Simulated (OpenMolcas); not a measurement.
Single-point calculation, with input and output: GeH3O (charge +1)

- system: GeH3O, charge +1
- method: B3LYP/6-31G*, RKS (OpenMolcas 26.06)

The geometry is that of the parent species in another charge or spin state. The geometry comes from this level: PBE0-D4/def2-TZVP.

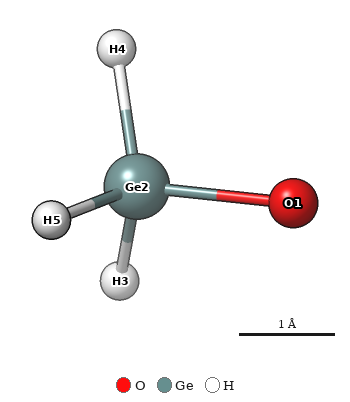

Figure 1. The structure as given in the input (ball-and-stick view, seen at a tilt; atoms are numbered from 1 in the order of the input). Sticks mark near contacts.

## Input
```
* GeH3O Kohn-Sham DFT
>>> EXPORT MOLCAS_PRINT=2

&GATEWAY
 BASLIB=$CurrDir
 BASISSET
 O.6-31Gs....
 O1 -1.443900 0.418600 0.777300 angstrom
 End of Basis
 BASISSET
 Ge.6-31Gs....
 Ge2 0.072300 -0.056300 -0.056900 angstrom
 End of Basis
 BASISSET
 H.6-31Gs....
 H3 -0.162200 -0.091200 -1.574700 angstrom
 H4 0.548000 -1.418100 0.471500 angstrom
 H5 1.035700 1.073400 0.341400 angstrom
 End of Basis

&SEWARD
 GRIDINPUT
 Grid=UltraFine
 End of Grid

&SCF
 CHARGE=1
 KSDFT=B3LYP
 THRESHOLDS=1e-10 1e-07 1e-07 1e-05
 PRORBITALS=0
```

Machine: 1 thread of Arm Neoverse V1, 24 GiB of memory available, shared host.

Run as:
```bash
export MOLCAS_MEM=1860
pymolcas run.input > run.log
```

## Output
```
--- Start Module: gateway ---

                                              &GATEWAY

                       available to each process: 1.9 GB of memory, 1 thread

 Basis Set     1 Label: O.6-31GS....
 Basis set is read from library:.
 basistype.tbl is not found

 Basis Set     2 Label: GE.6-31GS....
 Basis set is read from library:.
 basistype.tbl is not found

 Basis Set     3 Label: H.6-31GS....
 Basis set is read from library:.
 basistype.tbl is not found

++    Symmetry information:
      ---------------------

                    Character Table for C1

                             E
                    a        1  x, y, xy, Rz, z, xz, Ry, yz, Rx, I
--

++    Basis set information:
      ----------------------

      Basis set label: O.6-31GS.........

      Electronic valence basis set:
      ------------------
      Associated Effective Charge   8.000000 au
      Associated Actual Charge      8.000000 au
      Nuclear Model: Point charge

      Shell  nPrim  nBasis  Cartesian Spherical Contaminant
         s      10       3        X
         p       4       2        X
         d       1       1        X

      Basis set label: GE.6-31GS.........

      Electronic valence basis set:
      ------------------
      Associated Effective Charge  32.000000 au
      Associated Actual Charge     32.000000 au
      Nuclear Model: Point charge

      Shell  nPrim  nBasis  Cartesian Spherical Contaminant
         s      22       5        X
         p      16       4        X
         d       5       3        X

      Basis set label: H.6-31GS.........

      Electronic valence basis set:
      ------------------
      Associated Effective Charge   1.000000 au
      Associated Actual Charge      1.000000 au
      Nuclear Model: Point charge

      Shell  nPrim  nBasis  Cartesian Spherical Contaminant
         s       4       2        X
--

++    Molecular structure info:
      -------------------------

                    ************************************************
                    **** Cartesian Coordinates / bohr, angstrom ****
                    ************************************************

     Center  Label                x              y              z                     x              y              z
        1      O1              -2.728576       0.791039       1.468884             -1.443900       0.418600       0.777300
        2      GE2              0.136627      -0.106392      -0.107525              0.072300      -0.056300      -0.056900
        3      H3              -0.306514      -0.172343      -2.975752             -0.162200      -0.091200      -1.574700
        4      H4               1.035570      -2.679821       0.891006              0.548000      -1.418100       0.471500
        5      H5               1.957189       2.028432       0.645152              1.035700       1.073400       0.341400

                    ***************************************
                    *    InterNuclear Distances / bohr    *
                    ***************************************

               1 O1            2 GE2           3 H3            4 H4            5 H5
    1 O1       0.000000
    2 GE2      3.391141        0.000000
    3 H3       5.152599        2.903006        0.000000
    4 H4       5.152631        2.903050        4.800046        0.000000
    5 H5       4.915899        2.904900        4.804031        4.803901        0.000000

                    *******************************************
                    *    InterNuclear Distances / angstrom    *
                    *******************************************

               1 O1            2 GE2           3 H3            4 H4            5 H5
    1 O1       0.000000
    2 GE2      1.794514        0.000000
    3 H3       2.726638        1.536205        0.000000
    4 H4       2.726655        1.536228        2.540075        0.000000
    5 H5       2.601382        1.537207        2.542183        2.542115        0.000000

                    **************************************
                    *    Valence Bond Angles / degree    *
                    **************************************
                          Atom centers                 Phi
                      3 H3       2 GE2      4 H4       111.53
                      3 H3       2 GE2      5 H5       111.61
                      4 H4       2 GE2      5 H5       111.61
--

            Nuclear Potential Energy            113.90988137 au

--- Stop Module: gateway /rc=_RC_ALL_IS_WELL_ ---

--- Start Module: seward ---

                                              &SEWARD

                       available to each process: 1.9 GB of memory, 1 thread

               SEWARD will generate:
                  Multipole Moment integrals up to order  2
                  Kinetic Energy integrals
                  Nuclear Attraction integrals (point charge)
                  One-Electron Hamiltonian integrals
                  Velocity integrals
                  Orbital angular momentum around ( -0.3318   0.0426   0.1517 )
                  Velocity quadrupole around ( -0.3318   0.0426   0.1517 )
                  Two-Electron Repulsion integrals

                   Integrals are discarded if absolute value <: 1.00E-14
                   Integral cutoff threshold is set to       <: 1.00E-16

            Nuclear Potential Energy            113.90988137 au

      Basis set specifications :
      Symmetry species         a
      Basis functions           56

--- Stop Module: seward /rc=_RC_ALL_IS_WELL_ ---
--- Module seward spent 1 second ---

--- Start Module: scf ---

                                                &SCF

                       available to each process: 1.9 GB of memory, 1 thread

 ###############################################################################
 ###     Minimized-density-differences option turned off!                    ###
 ###############################################################################
++    Input section:
      --------------

      Header of the integral files:

      Cartesian coordinates in angstrom:
      -----------------------------------------------------
      No.  Label        X            Y            Z
      -----------------------------------------------------
       1   O1        -1.44390000   0.41860000   0.77730000
       2   GE2        0.07230000  -0.05630000  -0.05690000
       3   H3        -0.16220000  -0.09120000  -1.57470000
       4   H4         0.54800000  -1.41810000   0.47150000
       5   H5         1.03570000   1.07340000   0.34140000
      -----------------------------------------------------
      Nuclear repulsion energy =  113.90988137
--

++    Orbital specifications:
      -----------------------

      Symmetry species               1
                                     a
      Frozen orbitals                0
      Aufbau                        21
      Start temperature = 0.500
      End temperature   = 0.010
      Temperature Factor= 0.460
      Deleted orbitals               0
      Total number of orbitals      56
      Number of basis functions     56
--

      Molecular charge                           1.000

      Numerical integration parameters
      --------------------------------
      Radial quadrature type:                         MHL
      Size of radial grid:                            99
      Lebedev angular grid:                           41
      Angular grid pruned with the crowding factor:  1.00E+10
                                 and fading factor:  1.00E+01
      Screening threshold for integral computation:   1.00E-11
      Radial quadrature accuracy:                     1.00E-25
      Maximum batch size:                             128
      AO values are stored on disk
      The same grid will be used for all iterations.

      DFT functional specifications
      -----------------------------
      Using Libxc version: 6.2.2
      Please cite the following reference:
      S. Lehtola, C. Steigemann, M. J.T. Oliveira, and M. A.L. Marques.,  SoftwareX 7, 1–5 (2018) doi:10.1016/j.softx.2017.11.002

      * B3LYP

++    Optimization specifications:
      ----------------------------

      SCF Algorithm: Conventional
      D(i)-D(i-1) density differences are used
      Number of density matrices in core                 5
      Maximum number of NDDO SCF iterations            400
      Maximum number of HF SCF iterations              400
      Threshold for SCF energy change             1.00E-10
      Threshold for density matrix                1.00E-07
      Threshold for Fock matrix                   1.00E-07
      Threshold for linear dependence             1.00E-09
      Threshold at which DIIS is turned on        1.50E-01
      Maximum depth in the DIIS procedure                5
      Maximum depth in the BFGS Hessian update          30
      Threshold at which QNR/C2DIIS is turned on  7.50E-02
      Threshold for Norm(delta) (QNR/C2DIIS)      1.00E-05
      All orbitals punched on: SCFORB
--

      Input vectors read from INPORB
      Orbital file label: *Guess orbitals

++ Convergence information
                                   B3LYP      iterations: Energy and convergence statistics

Iter     Tot. B3LYP      One-elec.       Two-elec.     Energy      Max Dij or  Max Fij      DNorm      TNorm      AccCon     Time
         Energy          Energy          Energy        Change      Delta Norm                                                in Sec.

 The total and one-electron energies are shifted by a value of      2000. a.u.

   1  -146.138635423 -1239.840266820   979.791750024   0.00E+00    2.67E-01*   1.51E+01*    4.72E+01   4.96E+02   None         1.
   2  -150.871729782 -1314.094135089  1049.312523934  -4.73E+00*   3.61E-01*   4.31E-01*    4.53E+01   5.14E+02   EDIIS        0.
   3  -149.046816592 -1224.628001680   961.671303716   1.82E+00*   1.02E-01*   2.50E-01*    4.11E+00   4.93E+02   EDIIS        0.
   4  -152.407199617 -1278.618603942  1012.301522952  -3.36E+00*   5.76E-01*   5.84E-01*    3.21E+00   5.04E+02   EDIIS        0.
   5  -148.381960160 -1298.124699027  1035.832857495   4.03E+00*   1.93E-01*   1.50E-01*    5.08E+00   5.12E+02   EDIIS        0.
   6  -152.727649499 -1284.335942948  1017.698412076  -4.35E+00*   1.16E-01*   7.05E-02*    1.55E+00   5.07E+02   EDIIS        0.
   7  -153.202341446 -1286.324746969  1019.212524151  -4.75E-01*   3.92E-01*   5.11E-02*    7.75E-01   5.07E+02   EDIIS        0.
   8  -153.132776139 -1280.826289957  1013.783632446   6.96E-02*   3.93E-02*   2.61E-02*    1.00E+00   5.06E+02   EDIIS        0.
   9  -153.248787667 -1283.058620275  1015.899951236  -1.16E-01*   2.54E-01*   2.93E-02*    7.56E-01   5.06E+02   EDIIS        0.
  10  -153.229485579 -1285.093889778  1017.954522827   1.93E-02*   5.46E-02*   1.05E-02*    3.73E-01   5.06E+02   EDIIS        0.
  11  -153.250612902 -1284.616397661  1017.455903387  -2.11E-02*   2.79E-02*   7.56E-03*    1.58E-01   5.06E+02   EDIIS        0.
  12  -153.251043049 -1283.492723462  1016.331799041  -4.30E-04*   5.17E-02*   5.45E-03*    6.53E-02   5.06E+02   EDIIS        0.

       Fermi aufbau procedure completed!
      nOcc=   21

  13  -153.250504287 -1284.024060353  1016.863674694   5.39E-04*   1.88E-02*   3.95E-03*    6.76E-02   5.06E+02   c2DIIS       0.
  14  -153.251275158 -1284.151002943  1016.989846412  -7.71E-04*   4.42E-02*   4.28E-03*    3.97E-02   5.06E+02   QNRc2DIIS    0.
  15  -153.248830580 -1283.708756896  1016.550044944   2.44E-03*   3.96E-02*   2.22E-02*    1.11E-01   5.06E+02   QNRc2DIIS    0.
  16  -153.251398861 -1283.717935769  1016.556655536  -2.57E-03*   3.16E-03*   3.41E-03*    9.53E-02   5.06E+02   QNRc2DIIS    0.
  17  -153.251435629 -1283.953623525  1016.792306523  -3.68E-05*   5.34E-04*   4.55E-04*    1.12E-02   5.06E+02   QNRc2DIIS    0.
  18  -153.251436150 -1283.923072845  1016.761755323  -5.21E-07*   1.97E-04*   7.52E-05*    1.83E-03   5.06E+02   QNRc2DIIS    0.
  19  -153.251436219 -1283.925965462  1016.764647871  -6.90E-08*   1.35E-04*   1.07E-05*    6.83E-04   5.06E+02   QNRc2DIIS    0.
  20  -153.251436222 -1283.926375113  1016.765057519  -3.02E-09*   2.40E-05*   1.08E-05*    3.89E-04   5.06E+02   QNRc2DIIS    0.
  21  -153.251436223 -1283.926279400  1016.764961804  -1.14E-09*   9.81E-06    7.96E-07*    8.20E-05   5.06E+02   QNRc2DIIS    0.
  22  -153.251436223 -1283.926240114  1016.764922518  -3.91E-11    4.35E-06    3.88E-07*    3.16E-05   5.06E+02   QNRc2DIIS    0.
  23  -153.251436223 -1283.926271268  1016.764953673  -3.64E-12    2.89E-06    3.16E-07*    1.22E-05   5.06E+02   QNRc2DIIS    0.
  24  -153.251436223 -1283.926271225  1016.764953629  -3.64E-12    2.26E-06    3.05E-07*    7.45E-06   5.06E+02   QNRc2DIIS    0.
  25  -153.251436223 -1283.926271089  1016.764953493  -6.82E-12    5.53E-07    2.96E-07*    5.82E-06   5.06E+02   QNRc2DIIS    0.
  26  -153.251436223 -1283.926269262  1016.764951666   1.36E-12*   7.19E-05*   2.97E-07*    1.64E-06   5.06E+02   QNRc2DIIS    0.
  27  -153.251436223 -1283.926260424  1016.764942828  -5.73E-11    8.59E-07    2.88E-07*    1.85E-04   5.06E+02   QNRc2DIIS    0.
  28  -153.251436223 -1283.926271615  1016.764954019  -9.09E-13    3.26E-06    5.08E-08     2.38E-06   5.06E+02   QNRc2DIIS    0.

       Convergence after  28 Iterations
--

 *****************************************************************************************************************************
 *                                             SCF/KS-DFT Program, Final results                                             *
 *                                                       Final Results                                                       *
 *****************************************************************************************************************************

::    Total KS-DFT energy                           -2153.2514362233
      One-electron energy                           -3283.9262716146
      Two-electron energy                            1016.7649540190
      Nuclear repulsion energy                        113.9098813723
      Kinetic energy (interpolated)                  2147.5598773218
      Virial theorem                                    1.0026502446
      Total spin, S(S+1)                                0.0000000000
      Total spin, S                                     0.0000000000
      Max non-diagonal density matrix element           0.0000059593
      Max non-diagonal Fock matrix element              0.0000001396

      No orbitals printed

++    Molecular charges:
      ------------------

      Mulliken charges per centre
      ---------------------------

                O1      GE2     H3      H4      H5
      Total    8.0149 31.6374  0.8172  0.8172  0.7134

      N-E     -0.0149  0.3626  0.1828  0.1828  0.2866

      Total electronic charge=   42.000000

      Total            charge=    1.000000
--

++    Molecular properties:
      ---------------------

      Charge (e):
                      =    1.0000
      Dipole Moment (debye):
      Origin of the operator (angstrom)=   -0.1756    0.0225    0.0803
                   X=  1.9525E+00               Y=  1.6758E-01               Z= -5.6829E-01           Total=  2.0404E+00
      Center of Charge (angstrom)
                     X=    0.23092016               Y=    0.05742526               Z=   -0.03805886
      Quadrupole Moment (debye*angstrom):
      Origin of the operator (angstrom)=   -0.1756    0.0225    0.0803
                  XX= -1.8291E+01              XY=  1.2875E+00              XZ=  1.9437E-01              YY= -1.8086E+01
                  YZ=  8.8286E-01              ZZ= -1.9633E+01
      In traceless form (debye*angstrom)
                  XX=  5.6806E-01              XY=  1.9313E+00              XZ=  2.9155E-01              YY=  8.7660E-01
                  YZ=  1.3243E+00              ZZ= -1.4447E+00
--

--- Stop Module: scf /rc=_RC_ALL_IS_WELL_ ---
--- Module scf spent 15 seconds ---

.##################.
.# Happy landing! #.
.##################.

    Timing: Wall=17.36 User=14.02 System=3.34
```

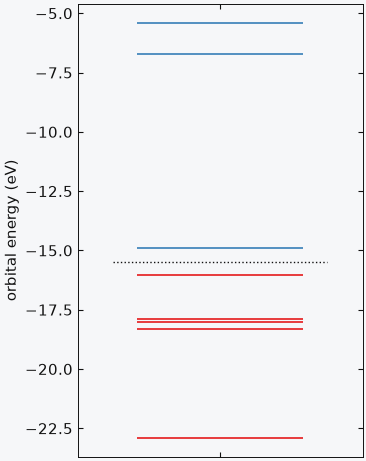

Figure 2. Orbital energies near the frontier; the dotted line parts filled from empty levels, and levels within 0.02 eV of each other stand side by side. Highest filled −16.06 eV, lowest empty −14.90 eV, 1.16 eV apart.

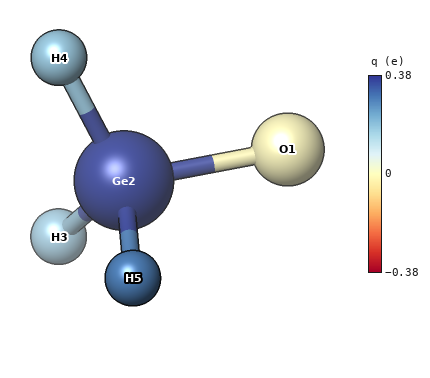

Figure 3. Mulliken charges, as the colour of each atom (ball-and-stick view, seen at a tilt; atoms are numbered from 1 in the order of the input). By element: O −0.01, Ge +0.36 and H +0.18 to +0.29 e.

## Summary

```tsv
quantity	value
outcome	converged
total energy	−2153.251436 hartree
basis functions	56
HOMO	−16.06 eV
LUMO	−14.90 eV
wall time	18 s
peak memory	0.39 GiB
```
